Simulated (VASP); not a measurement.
# MnS: structure and properties in VASP, part 3 of 3

What structure and properties does r2SCAN give MnS, and how near are they to the measured ones? The start is a cell from a database of measured crystal structures.

VASP 6.6.1, plane waves and PAW; the level of theory is named at each step.

Still holding for the runs below: The cell holds one magnetic atom, so no antiferromagnetic order fits into it. Experiment finds antiferromagnetic order in this phase (below 150 K, arxiv:1108.4537), so this ferromagnetic run describes another state.

So far, moment of the cell, from the last line of the log (μB): step 2 (relaxing cell and atoms (r2SCAN)) 4.97.

The database entry behind the starting cell differs from later determinations by our own check (an axis about 0.2 % short against later determinations), so it need not match the best structure at ambient conditions.

## (5) Total and projected DOS (r2SCAN)

Level of this step: r2SCAN, spin-polarised from a ferromagnetic start; plane waves and PAW (Mn_pv, S) (VASP).

A density of states needs more k-points than a total energy; ISMEAR = -5 takes tetrahedra, and LORBIT projects the states on the PAW spheres. The mesh is finer than in the run before.

Input file INCAR:

```
SYSTEM = MnS
PREC = Accurate
ENCUT = 400
EDIFF = 1E-06
NELM = 100
ISMEAR = -5
SIGMA = 0.05
LREAL = .FALSE.
ALGO = Normal
METAGGA = R2SCAN
LASPH = .TRUE.
NBANDS = 22
ISPIN = 2
MAGMOM = 4.488 0.135
LMAXMIX = 4
LORBIT = 11
LWAVE = .FALSE.
LCHARG = .FALSE.
KPAR = 2
NEDOS = 2001
```

Input file POSCAR:

```
MnS
1.0
    0.0000000000      2.6026165196      2.6026165196
    2.6026165196      0.0000000000      2.6026165196
    2.6026165196      2.6026165196      0.0000000000
Mn S
1 1
Direct
    0.0000000000      0.0000000000      0.0000000000
    0.5000000000      0.5000000000      0.5000000000
```

Input file KPOINTS:

```
Automatic mesh
0
Gamma
11 11 11
0 0 0
```

The projector-augmented-wave data sets are Mn_pv and S (PBE family, release 64).

Started as:

```sh
$ mpirun -np 2 vasp_std
```

What it wrote:

```text
[... set-up lines as in an earlier step ...]
 entering main loop
       N       E                     dE             d eps       ncg     rms          rms(c)
DAV:   1     0.130577524122E+03    0.13058E+03   -0.87448E+03  4968   0.757E+02
DAV:   2    -0.219570435663E+02   -0.15253E+03   -0.14326E+03  5332   0.249E+02
DAV:   3    -0.291046567895E+02   -0.71476E+01   -0.70934E+01  5858   0.596E+01
DAV:   4    -0.291769768767E+02   -0.72320E-01   -0.72308E-01  5372   0.619E+00
DAV:   5    -0.291780707842E+02   -0.10939E-02   -0.10940E-02  5852   0.769E-01    0.116E+01
DAV:   6    -0.247049741123E+02    0.44731E+01   -0.72143E+00  5378   0.296E+01    0.137E+01
DAV:   7    -0.248716428631E+02   -0.16667E+00   -0.61430E-01  5552   0.610E+00    0.811E+00
DAV:   8    -0.248708247730E+02    0.81809E-03   -0.96992E-02  5636   0.337E+00    0.446E+00
DAV:   9    -0.248753760975E+02   -0.45513E-02   -0.45111E-02  5694   0.191E+00    0.834E-01
DAV:  10    -0.248754369452E+02   -0.60848E-04   -0.99893E-03  5440   0.102E+00    0.275E-01
DAV:  11    -0.248756661612E+02   -0.22922E-03   -0.77864E-04  5668   0.214E-01    0.142E-01
DAV:  12    -0.248757072009E+02   -0.41040E-04   -0.75918E-05  5372   0.986E-02    0.826E-02
DAV:  13    -0.248757126408E+02   -0.54400E-05   -0.98169E-06  6072   0.318E-02    0.568E-02
DAV:  14    -0.248757428621E+02   -0.30221E-04   -0.10147E-05  5278   0.347E-02    0.136E-02
DAV:  15    -0.248757344232E+02    0.84389E-05   -0.19410E-06  5438   0.940E-03    0.569E-03
DAV:  16    -0.248757352122E+02   -0.78898E-06   -0.21544E-07  2698   0.305E-03
   1 F= -.24875735E+02 E0= -.24875735E+02  d E =0.000000E+00  mag=     4.9973
 -----------------------------------------------------------------------------
|                                                                             |
|           W    W    AA    RRRRR   N    N  II  N    N   GGGG   !!!           |
|           W    W   A  A   R    R  NN   N  II  NN   N  G    G  !!!           |
|           W    W  A    A  R    R  N N  N  II  N N  N  G       !!!           |
|           W WW W  AAAAAA  RRRRR   N  N N  II  N  N N  G  GGG   !            |
|           WW  WW  A    A  R   R   N   NN  II  N   NN  G    G                |
|           W    W  A    A  R    R  N    N  II  N    N   GGGG   !!!           |
|                                                                             |
|     Tetrahedron method does not include variations of the Fermi             |
|     occupations, so forces and stress will be inaccurate. We suggest        |
|     using a different smearing scheme ISMEAR = 1 or 2 for metals in         |
|     relaxations.                                                            |
|                                                                             |
 -----------------------------------------------------------------------------
```

The job ended after 2.4 min (2 MPI ranks of AMD EPYC 7R43, shared host; peak memory 0.28 GiB).

Parts of OUTCAR (step 5):

```text
   k-points           NKPTS =     56   k-points in BZ     NKDIM =     56   number of bands    NBANDS=     22

   NELECT =      19.0000    total number of electrons

 E-fermi :   6.6311

 spin component 1
 k-point     1 :       0.0000    0.0000    0.0000
  band No.  band energies     occupation
    ...
      8       2.6851      1.00000
      9       2.6851      1.00000
     10       4.6159      1.00000
     11       4.6159      1.00000
     12       4.6159      1.00000
     13       8.7821      0.00000
     14      15.4909      0.00000
     15      15.4909      0.00000
     16      15.4909      0.00000
     17      17.7636      0.00000
    ...

 k-point     2 :       0.0909    0.0000    0.0000
  band No.  band energies     occupation
    ...
      8       2.6584      1.00000
      9       2.6584      1.00000
     10       4.1838      1.00000
     11       4.8539      1.00000
     12       4.8539      1.00000
     13       9.3279      0.00000
     14      14.7770      0.00000
     15      15.4746      0.00000
     16      15.4746      0.00000
     17      17.4874      0.00000
    ...

  Total        0.1252719      0.1252719      0.1252719      0.0000000      0.0000000      0.0000000
  in kB        5.6925088      5.6925088      5.6925088      0.0000000      0.0000000      0.0000000
  external PRESSURE =       5.6925088 kB  Pullay stress =       0.0000000 kB

 POSITION                                       TOTAL-FORCE (eV/Angst)
 -----------------------------------------------------------------------------------
      0.00000      0.00000      0.00000        -0.000000     -0.000000      0.000000
      2.60262      2.60262      2.60262         0.000000      0.000000     -0.000000
 -----------------------------------------------------------------------------------
    total drift:                                0.000000     -0.000000     -0.000000

  FREE ENERGIE OF THE ION-ELECTRON SYSTEM (eV)
  ---------------------------------------------------
  free  energy   TOTEN  =       -24.8757352122 eV

  energy  without entropy=      -24.8757352122  energy(sigma->0) =      -24.87573521

 magnetization (x)
# of ion       s       p       d       tot
------------------------------------------
    1        0.051   0.038   4.415   4.503
    2        0.030   0.112   0.000   0.142
--------------------------------------------------
tot          0.081   0.150   4.415   4.645

[... 6 parts as in an earlier step ...]

[... 15 further parts left out ...]
```

With tetrahedra the forces and stress of a metal are not exact derivatives of the energy.

Numbers from this step:

- SCF cycles: 16
- irreducible k-points: 56
- Fermi energy: 6.631 eV
- pressure: 0.5693 GPa
- moment of the cell, from the last line of the log: 4.997 μB
- DOS at the Fermi level: 0.1118 states/eV/cell

The density of states has structure finer than the step of the table below, so its rows give means over 1 eV, whole bins alone (the curve runs from -12.0 to 8.00 eV). Peaks (eV: height): total down -3.3: 2.71, 2.3: 4.79, 2.4: 7.20, 2.6: 7.34; total up -6.2: 1.59, -5.2: 3.43, -3.6: 7.92, -3.1: 6.05; Mn d up -5.2: 1.69, -3.6: 7.34, -3.1: 4.79; Mn d down 2.3: 4.05, 2.4: 6.10, 2.6: 6.52; S p up -6.2: 0.437, -5.2: 0.716, -3.1: 0.374, -1.9: 0.286.

States under -12.0 eV and over 8.0 eV are left out. Table of density of states by energy, zero at the Fermi level; means over each step; values in states/eV/cell:

```tsv
energy (eV)	total down	total up	Mn d up	Mn d down	S p up	S p down
-8	0	0	0	0	0	0
-7	0	0.281	0.0387	0	0.0726	0
-6	0.502	0.773	0.151	0.0148	0.206	0.164
-5	0.526	1.77	0.885	0.0208	0.345	0.183
-4	0.805	1.95	1.68	0.0607	0.0579	0.321
-3	1.09	1.62	1.21	0.128	0.139	0.473
-2	0.105	0.841	0.384	0.00796	0.211	0.0521
-1	0	0.610	0.249	0	0.187	0
0	0.0629	0.238	0.0958	0.0367	0.0851	0.00135
1	0.574	0.00955	7.5e-5	0.398	2.6e-4	0.0130
2	2.66	0.0812	0.00123	2.17	0.00445	0.0468
3	1.55	0.191	0.00519	1.26	0.0161	0.0652
4	0.365	0.603	0.0203	0.203	0.0577	0.0338
5	0.372	0.256	0.00721	0.0474	0.0248	0.0249
6	0.517	0.755	0.0542	0.0638	0.0654	0.0456
7	0.491	0.645	0.0357	0.0505	0.0554	0.0450
```

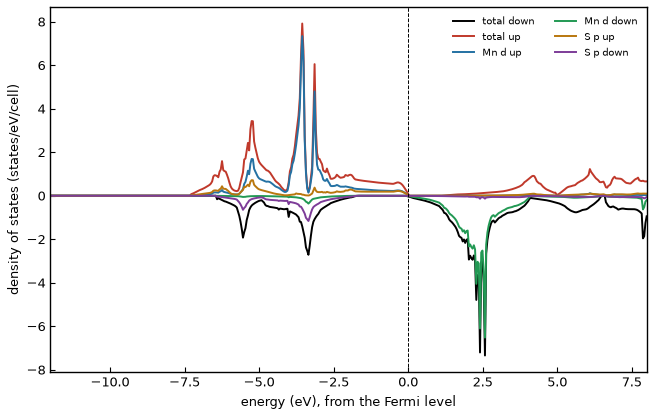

Density of states, plotted against energy. Down spins are drawn negative.

The finer mesh and the other smearing move the Fermi level by -0.02 eV from the 7×7×7 run, a small shift, which tests the Fermi level alone. Of the states within 0.3 eV of the Fermi level, the largest shares in the PAW spheres are Mn d 44 % and S p 29 %. The rest lies in smaller channels or between the spheres.

## (6) Optical spectrum (r2SCAN)

LOPTICS sums transitions from filled to empty bands. NBANDS is raised for it.

INCAR, as its differences from that of step 5:

```diff
@@ -5,3 +5,3 @@
 NELM = 100
-ISMEAR = -5
+ISMEAR = 0
 SIGMA = 0.05
@@ -11,3 +11,3 @@
 LASPH = .TRUE.
-NBANDS = 22
+NBANDS = 25
 ISPIN = 2
@@ -19,2 +19,4 @@
 KPAR = 2
-NEDOS = 2001
+LOPTICS = .TRUE.
+NEDOS = 1500
+CSHIFT = 0.1
```

POSCAR is that of step 5.

KPOINTS is that of step 5.

Started as:

```sh
$ mpirun -np 2 vasp_std
```

What it wrote:

```text
[... set-up lines as in an earlier step ...]
 entering main loop
       N       E                     dE             d eps       ncg     rms          rms(c)
DAV:   1     0.137042860453E+03    0.13704E+03   -0.83138E+03  5664   0.673E+02
DAV:   2    -0.211389470848E+02   -0.15818E+03   -0.14731E+03  6243   0.227E+02
DAV:   3    -0.291019719712E+02   -0.79630E+01   -0.78867E+01  6756   0.568E+01
DAV:   4    -0.291791716086E+02   -0.77200E-01   -0.77165E-01  6315   0.568E+00
DAV:   5    -0.291801232893E+02   -0.95168E-03   -0.95164E-03  6899   0.628E-01    0.116E+01
DAV:   6    -0.247099921926E+02    0.44701E+01   -0.62734E+00  6339   0.262E+01    0.138E+01
DAV:   7    -0.248736322278E+02   -0.16364E+00   -0.52388E-01  6613   0.534E+00    0.810E+00
DAV:   8    -0.248719386219E+02    0.16936E-02   -0.84210E-02  6706   0.288E+00    0.449E+00
DAV:   9    -0.248756227003E+02   -0.36841E-02   -0.45148E-02  6722   0.174E+00    0.914E-01
DAV:  10    -0.248754863993E+02    0.13630E-03   -0.91163E-03  6261   0.911E-01    0.294E-01
DAV:  11    -0.248756985182E+02   -0.21212E-03   -0.79139E-04  6895   0.194E-01    0.147E-01
DAV:  12    -0.248757950093E+02   -0.96491E-04   -0.89150E-05  6069   0.948E-02    0.836E-02
DAV:  13    -0.248758046297E+02   -0.96205E-05   -0.74814E-06  7088   0.259E-02    0.521E-02
DAV:  14    -0.248758309324E+02   -0.26303E-04   -0.71154E-06  6156   0.228E-02    0.111E-02
DAV:  15    -0.248758303105E+02    0.62191E-06   -0.10453E-06  6092   0.688E-03
   1 F= -.24875830E+02 E0= -.24875614E+02  d E =-.432705E-03  mag=     4.9862
 optical routines
 imaginary and real dielectric function
 direction            1
 direction            2
 direction            3
```

Wall time 2.5 min (2 MPI ranks); peak memory 0.42 GiB.

Parts of OUTCAR (step 6):

```text
   k-points           NKPTS =     56   k-points in BZ     NKDIM =     56   number of bands    NBANDS=     25

   NELECT =      19.0000    total number of electrons

 E-fermi :   6.6884

 spin component 1
 k-point     1 :       0.0000    0.0000    0.0000
  band No.  band energies     occupation
    ...
      8       2.6879      1.00000
      9       2.6879      1.00000
     10       4.6142      1.00000
     11       4.6142      1.00000
     12       4.6142      1.00000
     13       8.7825      0.00000
     14      15.4921      0.00000
     15      15.4921      0.00000
     16      15.4921      0.00000
     17      17.7660      0.00000
    ...

 k-point     2 :       0.0909    0.0000    0.0000
  band No.  band energies     occupation
    ...
      8       2.6610      1.00000
      9       2.6611      1.00000
     10       4.1828      1.00000
     11       4.8528      1.00000
     12       4.8528      1.00000
     13       9.3281      0.00000
     14      14.7784      0.00000
     15      15.4757      0.00000
     16      15.4757      0.00000
     17      17.4878      0.00000
    ...

  Total        0.0819882      0.0819882      0.0819882     -0.0000000     -0.0000000      0.0000000
  in kB        3.7256441      3.7256441      3.7256441     -0.0000000     -0.0000000      0.0000000
  external PRESSURE =       3.7256441 kB  Pullay stress =       0.0000000 kB

  FREE ENERGIE OF THE ION-ELECTRON SYSTEM (eV)
  ---------------------------------------------------
  free  energy   TOTEN  =       -24.8758303105 eV

  energy  without entropy=      -24.8753976055  energy(sigma->0) =      -24.87561396

 plasma frequency squared (from intraband transitions) (eV^2)
  --------------------------------------------------------------------------------------
       0.771      -0.000      -0.000
      -0.000       0.771      -0.000
      -0.000      -0.000       0.771

 magnetization (x)
# of ion       s       p       d       tot
------------------------------------------
    1        0.051   0.038   4.409   4.498
    2        0.030   0.110   0.000   0.140
--------------------------------------------------
tot          0.080   0.147   4.409   4.637

[... 8 parts as in an earlier step ...]

[... 14 further parts left out ...]
```

These are independent-particle spectra without excitons or local fields, and fine structure depends on the mesh and on CSHIFT. The intraband (Drude) part is not in this spectrum.

This step gave:

| Property | Result |
| --- | --- |
| SCF cycles | 15 |
| bands | 25 |
| Fermi energy | 6.688 eV |
| pressure | 0.3726 GPa |
| moment of the cell, from the last line of the log | 4.986 μB |

The imaginary dielectric function, xx has structure finer than the step of the table below, so its rows give means over 2 eV, whole bins alone (the curve runs from 0 to 25.0 eV). Peaks (eV: height): 4.5: 13.6, 5.2: 13.5, 8.8: 5.98.

Imaginary dielectric function, xx against photon energy; means over each step:

```tsv
photon energy (eV)	imaginary dielectric function, xx
2	0.329
4	7.92
6	8.52
8	4.97
10	3.90
12	2.93
14	1.31
16	0.751
18	0.517
20	0.392
22	0.296
```

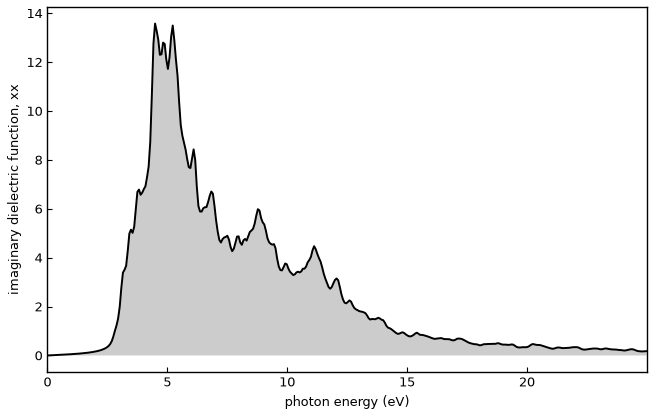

Imaginary dielectric function, xx against photon energy.

Real dielectric function, xx against photon energy:

```tsv
photon energy (eV)	real dielectric function, xx
0	7.42
1	7.67
2	8.64
3	12.1
4	11.0
5	4.62
6	0.587
7	-0.850
8	0.513
9	-0.684
10	-0.798
11	-0.291
12	-1.34
13	-1.43
14	-1.27
15	-0.818
16	-0.566
17	-0.296
18	-0.208
19	-0.0753
20	0.115
21	0.0825
22	0.187
23	0.237
24	0.282
```

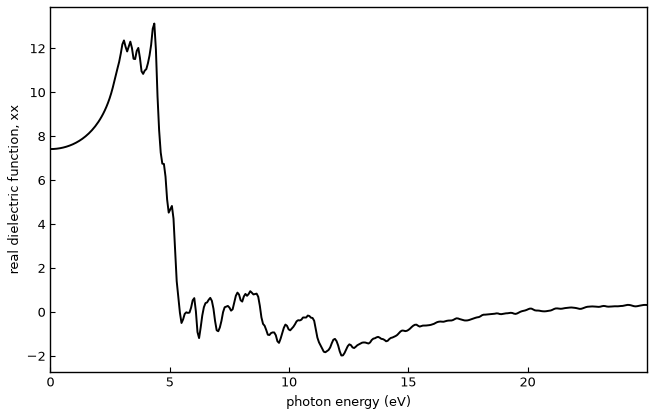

Real dielectric function, xx, plotted against photon energy.

At these settings, which differ from those of the relaxation, the cell is under a pressure of 0.4 GPa.

## (7) Relaxing the atoms (r2SCAN), changed input

This run is made with a changed input; what comes of it follows.

Input file INCAR:

```
SYSTEM = MnS
PREC = Low
ENCUT = 180
EDIFF = 1E-06
NELM = 78
ISMEAR = 0
SIGMA = 0.05
LREAL = .FALSE.
ALGO = Normal
METAGGA = R2SCAN
LASPH = .TRUE.
NBANDS = 16
ISPIN = 2
MAGMOM = 4.488 0.135
LMAXMIX = 4
LORBIT = 11
LWAVE = .FALSE.
LCHARG = .FALSE.
KPAR = 2
IBRION = 2
NSW = 30
ISIF = 2
EDIFFG = -0.01
```

POSCAR is that of step 6.

Input file KPOINTS:

```
Automatic mesh
0
Gamma
7 7 7
0 0 0
```

Started as:

```sh
$ mpirun -np 2 vasp_std
```

What it wrote:

```text
[... set-up lines as in an earlier step ...]
 entering main loop
       N       E                     dE             d eps       ncg     rms          rms(c)
DAV:   1     0.392699108592E+02    0.39270E+02   -0.69873E+03  1616   0.566E+02
DAV:   2    -0.263550238436E+02   -0.65625E+02   -0.62719E+02  1576   0.185E+02
DAV:   3    -0.275349422218E+02   -0.11799E+01   -0.11784E+01  1504   0.265E+01
DAV:   4    -0.275410715446E+02   -0.61293E-02   -0.61292E-02  1496   0.191E+00
DAV:   5    -0.275411286206E+02   -0.57076E-04   -0.57075E-04  1480   0.180E-01    0.170E+01
DAV:   6    -0.213669673355E+02    0.61742E+01   -0.16268E+01  1304   0.402E+01    0.116E+01
DAV:   7    -0.220359265570E+02   -0.66896E+00   -0.13347E+00  1312   0.869E+00    0.717E+00
DAV:   8    -0.220465216220E+02   -0.10595E-01   -0.17121E-01  1328   0.442E+00    0.441E+00
DAV:   9    -0.220652790754E+02   -0.18757E-01   -0.25443E-02  1432   0.149E+00    0.943E-01
DAV:  10    -0.220664595463E+02   -0.11805E-02   -0.52420E-03  1344   0.829E-01    0.247E-01
DAV:  11    -0.220663044732E+02    0.15507E-03   -0.46324E-04  1360   0.223E-01    0.844E-02
DAV:  12    -0.220660377035E+02    0.26677E-03   -0.13245E-04  1320   0.761E-02    0.461E-02
DAV:  13    -0.220660583313E+02   -0.20628E-04   -0.15143E-05  1376   0.362E-02    0.230E-02
DAV:  14    -0.220660580934E+02    0.23787E-06   -0.25210E-06  1264   0.130E-02
   1 F= -.22066058E+02 E0= -.22065742E+02  d E =-.220661E+02  mag=     4.9856
 curvature:   0.00 expect dE= 0.000E+00 dE for cont linesearch  0.000E+00
 trial: gam= 0.00000 g(F)=  0.433E-58 g(S)=  0.000E+00 ort = 0.000E+00 (trialstep = 0.100E+01)
 search vector abs. value=  0.100E-09
 reached required accuracy - stopping structural energy minimisation
```

It took 9.6 s on 2 MPI ranks; peak memory 0.14 GiB; 18 s of CPU time.

From OUTCAR (step 7):

```text
   ENCUT  =  180.0 eV  13.23 Ry    3.64 a.u.   4.03  4.03  4.03*2*pi/ulx,y,z

   NELECT =      19.0000    total number of electrons

 E-fermi :   6.3596

 spin component 1
 k-point     1 :       0.0000    0.0000    0.0000
  band No.  band energies     occupation
    ...
      8       2.1609      1.00000
      9       2.1609      1.00000
     10       4.6077      1.00000
     11       4.6100      1.00000
     12       4.6100      1.00000
     13       8.7818      0.00000
     14      15.6173      0.00000
     15      15.6178      0.00000
     16      15.6179      0.00000

 k-point     2 :       0.1429    0.0000    0.0000
  band No.  band energies     occupation
    ...
      8       2.3069      1.00000
      9       2.3075      1.00000
     10       3.7058      1.00000
     11       5.0180      1.00000
     12       5.0201      1.00000
     13       9.8942      0.00000
     14      14.3645      0.00000
     15      15.4743      0.00000
     16      15.4753      0.00000

  Total      -35.8796239    -35.8796239    -35.8796239     -0.0000000      0.0000000     -0.0000000
  in kB    -1630.4140987  -1630.4140987  -1630.4140987     -0.0000000      0.0000000     -0.0000000
  external PRESSURE =   -1630.4140987 kB  Pullay stress =       0.0000000 kB

 POSITION                                       TOTAL-FORCE (eV/Angst)
 -----------------------------------------------------------------------------------
      0.00000      0.00000      0.00000         0.000000     -0.000000      0.000000
      2.60262      2.60262      2.60262        -0.000000      0.000000     -0.000000
 -----------------------------------------------------------------------------------
    total drift:                               -0.000000     -0.000000     -0.000000

  FREE ENERGIE OF THE ION-ELECTRON SYSTEM (eV)
  ---------------------------------------------------
  free  energy   TOTEN  =       -22.0660580934 eV

  energy  without entropy=      -22.0654261598  energy(sigma->0) =      -22.06574213

 magnetization (x)
# of ion       s       p       d       tot
------------------------------------------
    1        0.044   0.034   4.502   4.580
    2        0.031   0.146   0.000   0.176
--------------------------------------------------
tot          0.075   0.179   4.502   4.756

[... 6 parts as in an earlier step ...]

[... 16 further parts left out ...]
```

Convergence was reached, but on settings outside the sound range, so the numbers are no properties of the crystal.

Against the sound run on this cell (band structure (r2SCAN)) the energy at zero smearing moves by +1404.7 meV an atom and the pressure by -163.07 GPa.

The fault in the input: cutoff too low (ENCUT = 180 and PREC = "Low"). Raise ENCUT.

## (8) Outcome

- relaxed volume: 17.63 Å³/atom
- relaxed conventional cell a, b, c: 5.205, 5.205, 5.205 Å
- space group after relaxing, within 0.02 Å: Fm-3m (No. 225)
- moment of the cell (7×7×7 mesh): 4.97 μB
- largest site moment (7×7×7 mesh): 4.49 μB on Mn1
- band gap: none, a metal
- DOS at the Fermi level: 0.112 states/eV/cell

With r2SCAN, MnS relaxes to 17.63 Å³/atom in space group Fm-3m, comes out as a metal and keeps moments of up to 4.49 μB (7×7×7 mesh). Against the listed cell the volume lies -0.2 %. Band structure (r2SCAN), spin up: Of the bands kept, 2 cross the Fermi level on this path. Band structure (r2SCAN), spin down: Of the bands kept, 1 crosses the Fermi level on this path. The k-sampling is coarse for a metal, so the Fermi level, moments, pressures and the shape of the cell carry errors. Only the typed magnetic starts were tried, so the magnetic ground state may differ and with it the other results. Only ferromagnetic starts were used, while the crystal orders antiferromagnetically, so what depends on the order belongs to another state. No search among competing phases was made, and a listed structure need not be the one stable at ambient conditions. All values are for a static lattice at zero temperature.

Calculation against experiment:

| quantity | measured | r2SCAN |
| --- | --- | --- |
| lattice constant a (Å) | 5.224 | 5.205 (-0.4 %) |

Measured values from arxiv:1108.4537 (2011).

Verdict: The lattice constant a is off by -0.4 %. The runs are ferromagnetic and the sample is antiferromagnetic, so the match is not graded. For lattice constants the calculation has a static lattice, without zero-point motion or thermal expansion (measured at up to 300 K).

[Lines on the potential files, build, host, timing and source positions are cut from VASP's logs without a mark.]

[Logs are printed without paths, hosts, clocks, repeated set-up lines and the standing remarks that a program may print on its own settings, such as how far it seeks lower states.]

[Hosts, paths, dates, database ids (printed as entryN), source tags and the programs' standing remarks are cut or masked in the printed files.]

[A measured line is paired with the nearest computed mode of its activity, which favours agreement.]

[In band tables of VASP the shares of atoms and orbitals are scaled to a sum of 1 inside the atoms' spheres.]
